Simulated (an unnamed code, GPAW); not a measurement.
## SiI2 (model structure): what the settings do to the optical spectrum

Settings are changed, step by step, from a base run on SiI2 (model structure). The cell was made here by substitution or stacking, whether or not such a phase is known. The cell is first relaxed with the unnamed code.

Calculated with GPAW 26.7.0; DFT, revPBE, plane-wave PAW (GPAW data sets), scalar-relativistic, RPA, optical limit.

### Step 1. The starting structure

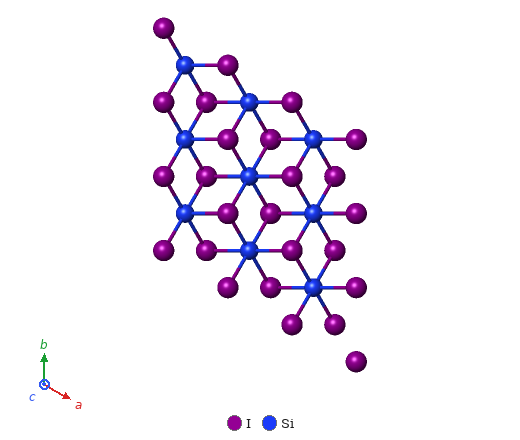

Start, viewed from above; iodine purple, silicon blue. 3×3×1 cells are drawn. Bonds to atoms that aren't drawn are left out. Some periodic images of atoms are drawn too.

The cell holds 3 atoms: 2 I and 1 Si. Its edges and angles: a = 4.046 Å, b = 4.046 Å, c = 30.452 Å, α = 90.0°, β = 90.0°, γ = 120.0°. All Ge replaced by Si in a single layer of GeI2. Vacuum lies along c. The height across the vacuum is the one that the program set for its solve, not the one typed.

### Step 2. Relaxation

The structure was built or cut out here, so it is relaxed before any spectrum is computed.

This step: DFT, revPBE, plane-wave PAW, default files, scalar-relativistic, relaxation (unnamed code).

The input, input.yaml:

```yaml
crystal:
  lattice:
    - [4.0459472387, 0.0, 0.0]
    - [-2.0229736194, 3.5038930911, 0.0]
    - [0.0, 0.0, 19.395]
  atoms:
    - { symbol: I, position: [0.0, 0.0, 0.58574132] }
    - { symbol: I, position: [0.6666666667, 0.3333333333, 0.41425868] }
    - { symbol: Si, position: [0.3333333333, 0.6666666667, 0.5] }
  periodic: [true, true, false]
kpoints:
  mp_grid: { grid: [6, 6, 1] }
scf:
  occupations: { method: fermi_dirac, width: 0.05 }
hamiltonian:
  xc: revpbe
output:
  forces: true
  stress: true
  write_density: true
  write_potential: true
  elf: true
  volumetric_format: npy
relax:
  f_tol: 0.02
  max_steps: 50
  cell: {}
```

Command:

```console
$ dft run input.yaml --threads 1 --pin off --max-ram 4096MiB --backend cpu --events-out ev --progress --plain --runs-dir out
```

Numbers of over 12 decimals in the logs are rounded to 6 here.

The log of the run:

```text
[...]
F+E_penalty+E_count = -15677.06734020 eV   max|allowed force component| = 2.142e-3 eV/Å   (the final SCF, on the basis selected at the relaxed cell)
  cell:  # Å, volume = 480.1589 Å³
    - [4.266980, 3.0444491157511456e-11, 0]
    - [-2.133490, 3.695313, 0]
    - [0, 0, 30.4518116056]
  atoms:
    - { symbol: I, position: [3.8352005849215986e-19, 1.9176002924844789e-19, 0.374256] }
    - { symbol: I, position: [0.666667, 0.333333, 0.262652] }
    - { symbol: Si, position: [0.333333, 0.666667, 0.318454] }
[key lines of the parts left out:]
SCF converged after 9 iterations
Free energy (F): -15677.067340 eV
Fermi energy:    -4.601317 eV
P = ½ c Tr σ = 0.0059 N/m
```

The job ended after 24 s (1 thread of Arm Neoverse V2, shared host; peak memory 0.58 GiB).

With the open boundary the program solves in a cell lengthened to 30.5 Å along the normal; volumes below are of that cell.

The steps of the relaxation:

```csv
step,energy less that of the first step (eV),largest force component (eV/Å),volume (Å³)
1,0.0000,0.5805,431.70
2,-0.1212,0.2132,450.84
3,-0.1574,0.0585,466.46
4,-0.1647,0.0055,478.38
5,-0.1649,0.0020,480.16
6*,-0.1658,0.0021,480.16
```

Relaxation steps marked * repeat the geometry before them on a plane-wave basis chosen anew for their cell, so energy and pressure can jump there.

Forces are held to the 12 operations that the run works with; a distortion that breaks them can't arise in this run.

| cell as run | before | after | change |
| --- | --- | --- | --- |
| a (Å) | 4.046 | 4.267 | +5.5 % |
| b (Å) | 4.046 | 4.267 | +5.5 % |

The atoms that moved most (Å, along periodic axes as changes of fractional coordinates times the final cell, across vacuum about the mean position):

```
atom     dx     dy      dz  length
  I1  0.000  0.000   0.036   0.036
  I2  0.000  0.000  -0.036   0.036
```

Final coordinates:

```cif
data_structure
_symmetry_space_group_name_H-M 'P 1'
_symmetry_Int_Tables_number 1
_cell_length_a 4.2670
_cell_length_b 4.2670
_cell_length_c 30.4518
_cell_angle_alpha 90.000
_cell_angle_beta 90.000
_cell_angle_gamma 120.000
_cell_volume 480.16
loop_
_atom_site_label
_atom_site_type_symbol
_atom_site_fract_x
_atom_site_fract_y
_atom_site_fract_z
_atom_site_occupancy
I1 I 0.00000 0.00000 0.37426 1
I2 I 0.66667 0.33333 0.26265 1
Si3 Si 0.33333 0.66667 0.31845 1
```

The relaxation ends with a largest force component of 0.0021 eV/Å.

### Step 3. Ground state

First the ground state: is it a metal or has it a gap?

This step: DFT, revPBE, plane-wave PAW (GPAW data sets), scalar-relativistic, ground state (GPAW 26.7.0).

The cell differs from the one that the last finished run ended in (c 30.452 → 19.395 Å).

The input, gs.py:

```python
from ase import Atoms
from ase.dft.bandgap import bandgap
from gpaw import GPAW, PW, FermiDirac

atoms = Atoms(['I', 'I', 'Si'],
              cell=[[4.266980166050, 0.000000000029, 0.000000000000],
                    [-2.133490083050, 3.695313221229, 0.000000000000],
                    [0.000000000000, 0.000000000000, 19.395000000000]],
              scaled_positions=[[0.000000000000, 0.000000000000, 0.587613554200],
                                [0.666666666667, 0.333333333333, 0.412386445800],
                                [0.333333333333, 0.666666666667, 0.500000000000]],
              pbc=[True, True, False])
atoms.calc = GPAW(mode=PW(400), xc='revPBE', kpts={'size': (6, 6, 1), 'gamma': True},
                  occupations=FermiDirac(0.05), maxiter=150, txt='gs.txt')
print('energy (eV)', atoms.get_potential_energy())
print('Fermi level (eV)', atoms.calc.get_fermi_level())
print('valence electrons', atoms.calc.get_number_of_electrons())
print('gap (eV)', bandgap(atoms.calc, output=None)[0])
print('direct gap (eV)', bandgap(atoms.calc, direct=True, output=None)[0])
atoms.calc.write('gs.gpw')
```

Command:

```console
$ OMP_NUM_THREADS=1 python gs.py
```

The log of the run:

```text
__  _  _
 | _ |_)|_||  |
 |__||  | ||/\| - 26.7.0

Versions:
  Python: 3.12.14
  ASE:    3.29.0
  Numpy:  2.5.5
  Scipy:  1.18.1
  Libxc:  7.0.0

Input parameters:
  mode=PW(ecut=400.0),
  kpts=MonkhorstPack(size=(6, 6, 1), gamma=True),
  maxiter=150,
  occupations=Occupations(name='fermi-dirac', width=0.05, fixmagmom=False),
  xc=XC(name='revPBE')

Diagonalizing LCAO Hamiltonian
Converting LCAO to pw mode

       I
[...]
|         10 |        -0.153 |     0.000 |
|         11 |        -0.153 |     0.000 |

Gap: 1.754 eV
Transition (v -> c):
  (s=0, k=1, n=8, [0.17, 0.00, 0.00]) -> (s=0, k=0, n=9, [0.00, 0.00, 0.00])
Direct/indirect transitions are different
Direct gap: 2.191 eV
Transition at: (s=0, k=1, n=8, [0.17, 0.00, 0.00])
vacuum-level: 3.027  # V

--- standard output ---
energy (eV) -7.870686
Fermi level (eV) -1.579421
valence electrons 18.0
gap (eV) 1.753546
direct gap (eV) 2.191315
[key lines of the parts left out:]
Converged in 10 steps
Free energy:      -7.870686
dipole moment: (-9.866238, -18.414729, 0.000158)  # |e|*Ang
```

This step gave:

- energy: -7.871 eV
- Fermi energy: -1.579 eV
- gap on the k-mesh: 1.754 eV
- direct gap on the mesh: 2.191 eV
- electrons: 18

There is a gap, 1.75 eV on this mesh (points off the mesh can give less), so no carriers' term is needed.

### Step 4. Bands for the response

The response needs many more empty bands than the density does.

This step: DFT, revPBE, plane-wave PAW (GPAW data sets), scalar-relativistic, bands at fixed density (GPAW 26.7.0).

The input, nscf.py:

```python
from ase.dft.bandgap import bandgap
from gpaw import GPAW, FermiDirac

calc = GPAW('gs.gpw').fixed_density(kpts={'size': (18, 18, 1), 'gamma': True}, nbands=60, convergence={'bands': 54},
                                    occupations=FermiDirac(0.001), txt='nscf.txt')
print('gap (eV)', bandgap(calc, output=None)[0])
print('direct gap (eV)', bandgap(calc, direct=True, output=None)[0])
print('top band over the Fermi level (eV)', min(calc.get_eigenvalues(kpt=k)[53] for k in range(len(calc.get_ibz_k_points()))) - calc.get_fermi_level())
calc.write('full.gpw', mode='all')
```

Command:

```console
$ OMP_NUM_THREADS=1 python nscf.py
```

The log of the run:

```text
Diagonalizing LCAO Hamiltonian
Converting LCAO to pw mode
convergence criteria:
- Maximum integral of absolute [eigenst]ate change: 4e-08 eV^2 / valence electron
maximum number of iterations: 150

SCF iterations
|iter     |      energy | eigst |  dens |
|iter:   1||             | +3.68 |       |
|iter:   2||             | +2.29 |       |
|iter:   3||             | +1.26 |       |
[...]
|iter:  13||             | -6.68 |       |
|iter:  14||             | -7.15 |       |
|iter:  15||             | -7.64c|       |
SCF steps: 15
  __  _  _
 | _ |_)|_||  |
 |__||  | ||/\| - 26.7.0

Versions:
  Python: 3.12.14
  ASE:    3.29.0
  Numpy:  2.5.5
  Scipy:  1.18.1
  Libxc:  7.0.0

Input parameters:
  mode=PW(ecut=400.0),
  convergence={'bands': 54},
  gpts=array([20, 20, 90]),
  kpts=MonkhorstPack(size=(18, 18, 1), gamma=True),
  maxiter=150,
  nbands=60,
  occupations=Occupations(name='fermi-dirac', width=0.001, fixmagmom=False),
  parallel={},
  xc=XC(name='revPBE')

--- standard output ---
gap (eV) 1.713558
direct gap (eV) 2.184331
top band over the Fermi level (eV) 16.112560
```

Read-outs, printed or worked out from the files:

* gap on the k-mesh: 1.714 eV
* direct gap on the mesh: 2.184 eV

### Step 5. Dielectric function, RPA

Local fields let the induced charge screen the field inside the cell, which as a rule lowers ε, most along directions where the density is uneven.

This step: DFT, revPBE, plane-wave PAW (GPAW data sets), scalar-relativistic, RPA, optical limit (GPAW 26.7.0).

The input, df.py:

```python
from gpaw.response.df import DielectricFunction

df = DielectricFunction('full.gpw', frequencies={'type': 'nonlinear', 'domega0': 0.03, 'omega2': 8},
                        ecut=30,
                        eta=0.1,
                        nbands=54,
                        truncation='2D',
                        txt='df.txt')
for direction in ['x', 'z']:
    df.get_polarizability(xc='RPA', direction=direction, filename=f'df_{direction}.csv')
```

Command:

```console
$ OMP_NUM_THREADS=1 python df.py
```

The log of the run:

```text
Using integrator: PointIntegrator
NonLinearFrequencyDescriptor(from 0.000 to 31.899 eV, 402 points)
Nonperiodic BCs:  [False False  True]
Using integrator: PointIntegrator
NonLinearFrequencyDescriptor(from 0.000 to 31.899 eV, 402 points)
Nonperiodic BCs:  [False False  True]

Calculating chi0 body with:
    Ground state adapter containing:
    Number of spins: 1
    Number of kpoints: 324
    Number of irreducible kpoints: 37
    Number of completely occupied states: 9
    Number of partially occupied states: 9

    Linear response parametrization:
    q_c: [0.0, 0.0, 0.0]
[...]
Calculating chi0 optical extensions with:
    Ground state adapter containing:
    Number of spins: 1
    Number of kpoints: 324
    Number of irreducible kpoints: 37
    Number of completely occupied states: 9
    Number of partially occupied states: 9

    Linear response parametrization:
    Number of frequency points: 402
    Planewave cutoff: 30.0
    Number of bands: 54
    Number of planewaves: 95
    Broadening (eta): 0.1
Integrating chi0 head and wings.

Symmetries of q_c:
    Direct symmetries (Uq -> q): 6
    Indirect symmetries (TUq -> q): 6
In total 12 allowed symmetries.

37 groups of equivalent kpoints. 88.580247% reduction.

Integral kind: spectral function wings
```

Read-outs, printed or worked out from the files:

```
static polarisability along x : 4.080 Å
strongest absorbance peak     : 4.008 eV
peak absorbance               : 16.97 %
```

The absorbance of the free sheet, E ∥ x has structure finer than the step of the table below, so its rows give means over 1 eV, whole bins alone (the curve runs from 0 to 16.0 eV). Peaks (eV: height): 4.0: 16.9, 5.2: 12.6, 8.1: 8.45.

Values under the direct gap are tails of Lorentzian lines. Table of absorbance of the free sheet, E ∥ x by photon energy; means over each step:

```csv
photon energy (eV),"absorbance of the free sheet, E ∥ x (%)"
1,0.0644
2,1.73
3,11.3
4,14.3
5,10.5
6,3.61
7,3.53
8,7.56
9,6.11
10,5.85
11,5.75
12,4.46
13,3.53
14,3.14
15,2.53
```

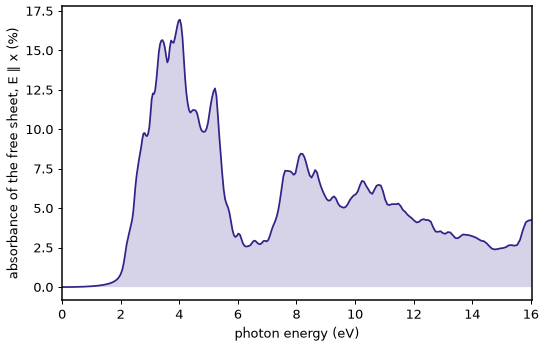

Absorbance of the free sheet, E ∥ x against photon energy.

### Step 6. Scissors of 2 eV

The gap is opened by hand; the transitions move up and the static response falls.

Edit df.py of step 5 so:

```diff
@@ -7,4 +7,5 @@
                         truncation='2D',
+                        eshift=2,
                         txt='df.txt')
-for direction in ['x', 'z']:
+for direction in ['x']:
     df.get_polarizability(xc='RPA', direction=direction, filename=f'df_{direction}.csv')
```

Command:

```console
$ OMP_NUM_THREADS=1 python df.py
```

The log of the run:

```text
Using integrator: PointIntegrator
NonLinearFrequencyDescriptor(from 0.000 to 31.899 eV, 402 points)
Nonperiodic BCs:  [False False  True]
Using integrator: PointIntegrator
NonLinearFrequencyDescriptor(from 0.000 to 31.899 eV, 402 points)
Nonperiodic BCs:  [False False  True]

Calculating chi0 body with:
    Ground state adapter containing:
    Number of spins: 1
    Number of kpoints: 324
    Number of irreducible kpoints: 37
    Number of completely occupied states: 9
    Number of partially occupied states: 9

    Linear response parametrization:
    q_c: [0.0, 0.0, 0.0]
[...]
Calculating chi0 optical extensions with:
    Ground state adapter containing:
    Number of spins: 1
    Number of kpoints: 324
    Number of irreducible kpoints: 37
    Number of completely occupied states: 9
    Number of partially occupied states: 9

    Linear response parametrization:
    Number of frequency points: 402
    Planewave cutoff: 30.0
    Number of bands: 54
    Number of planewaves: 95
    Broadening (eta): 0.1
Integrating chi0 head and wings.

Symmetries of q_c:
    Direct symmetries (Uq -> q): 6
    Indirect symmetries (TUq -> q): 6
In total 12 allowed symmetries.

37 groups of equivalent kpoints. 88.580247% reduction.

Integral kind: spectral function wings
```

This step gave:

- static polarisability along x: 2.744 Å
- strongest absorbance peak: 6.001 eV
- peak absorbance: 23.47 %

The absorbance of the free sheet has structure finer than the step of the table below, so its rows give means over 1 eV, whole bins alone (the curve runs from 0 to 16.0 eV). Peaks (eV: height): base run 4.0: 16.9, 5.2: 12.6, 8.1: 8.45; scissors of 2 eV 6.0: 23.4, 7.2: 16.8, 10.2: 10.5.

The runs together. The absorbance of the free sheet by photon energy; means over each step:

```
photon energy (eV)  base run (%)  scissors of 2 eV (%)
                 1        0.0644                0.0120
                 2          1.73                0.0579
                 3          11.3                 0.224
                 4          14.3                  3.22
                 5          10.5                  17.4
                 6          3.61                  20.2
                 7          3.53                  14.3
                 8          7.56                  4.83
                 9          6.11                  4.55
                10          5.85                  9.39
                11          5.75                  7.52
                12          4.46                  7.08
                13          3.53                  6.94
                14          3.14                  5.34
                15          2.53                  4.19
```

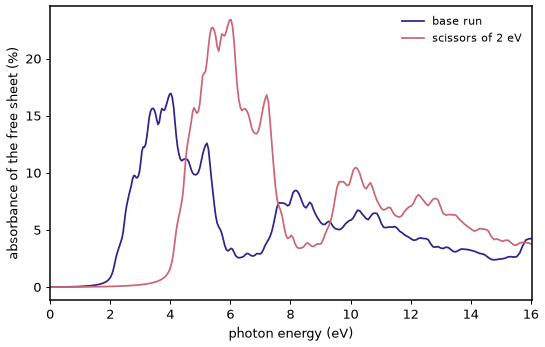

Absorbance of the free sheet against photon energy.

The static polarisability goes from 4.08 to 2.74 Å and the strongest peak goes from 4.01 to 6.00 eV.

### Step 7. Fewer bands

How many empty bands does the window need?

Edit df.py of step 6 so:

```diff
@@ -5,5 +5,4 @@
                         eta=0.1,
-                        nbands=54,
+                        nbands=24,
                         truncation='2D',
-                        eshift=2,
                         txt='df.txt')
```

Command:

```console
$ OMP_NUM_THREADS=1 python df.py
```

The log of the run:

```text
Using integrator: PointIntegrator
NonLinearFrequencyDescriptor(from 0.000 to 23.299 eV, 353 points)
Nonperiodic BCs:  [False False  True]
Using integrator: PointIntegrator
NonLinearFrequencyDescriptor(from 0.000 to 23.299 eV, 353 points)
Nonperiodic BCs:  [False False  True]

Calculating chi0 body with:
    Ground state adapter containing:
    Number of spins: 1
    Number of kpoints: 324
    Number of irreducible kpoints: 37
    Number of completely occupied states: 9
    Number of partially occupied states: 9

    Linear response parametrization:
    q_c: [0.0, 0.0, 0.0]
[...]
Calculating chi0 optical extensions with:
    Ground state adapter containing:
    Number of spins: 1
    Number of kpoints: 324
    Number of irreducible kpoints: 37
    Number of completely occupied states: 9
    Number of partially occupied states: 9

    Linear response parametrization:
    Number of frequency points: 353
    Planewave cutoff: 30.0
    Number of bands: 24
    Number of planewaves: 95
    Broadening (eta): 0.1
Integrating chi0 head and wings.

Symmetries of q_c:
    Direct symmetries (Uq -> q): 6
    Indirect symmetries (TUq -> q): 6
In total 12 allowed symmetries.

37 groups of equivalent kpoints. 88.580247% reduction.

Integral kind: spectral function wings
```

Read-outs, printed or worked out from the files:

```
static polarisability along x : 4.044 Å
strongest absorbance peak     : 4.011 eV
peak absorbance               : 17.14 %
```

The runs together. Absorbance of the free sheet against photon energy; read off at these points:

```
photon energy (eV)  base run (%)  fewer bands (%)
               0.0             0                0
               1.0        0.0522           0.0516
               2.0         0.823            0.804
               3.0          10.6             10.4
               3.4          15.6             15.6
               4.0          16.9             17.1
               5.0          10.6             10.7
               5.2          12.5             13.1
               6.0          3.33             3.47
               7.0          2.92                -
               8.0          7.51                -
               8.1          8.30                -
               9.0          5.69                -
              10.0          5.86                -
              10.2          6.58                -
              11.0          5.76                -
              12.0          4.25                -
              13.0          3.42                -
              14.0          3.23                -
              15.0          2.46                -
              16.0          4.24                -
```

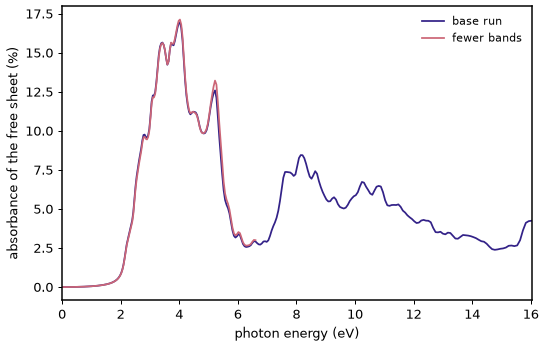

Absorbance of the free sheet, plotted against photon energy.

The static polarisability goes from 4.08 to 4.04 Å and the strongest peak stays at 4.01 eV.

[end of part 1 of 2]

[Machine, clock and banner lines and Python warnings are left out of the logs.]

[Logs are printed without paths, hosts, clocks, repeated set-up lines and the standing remarks that a program may print on its own settings, such as how far it seeks lower states.]

[Hosts, paths, dates, database ids (printed as entryN), source tags and the programs' standing remarks are cut or masked in the printed files.]
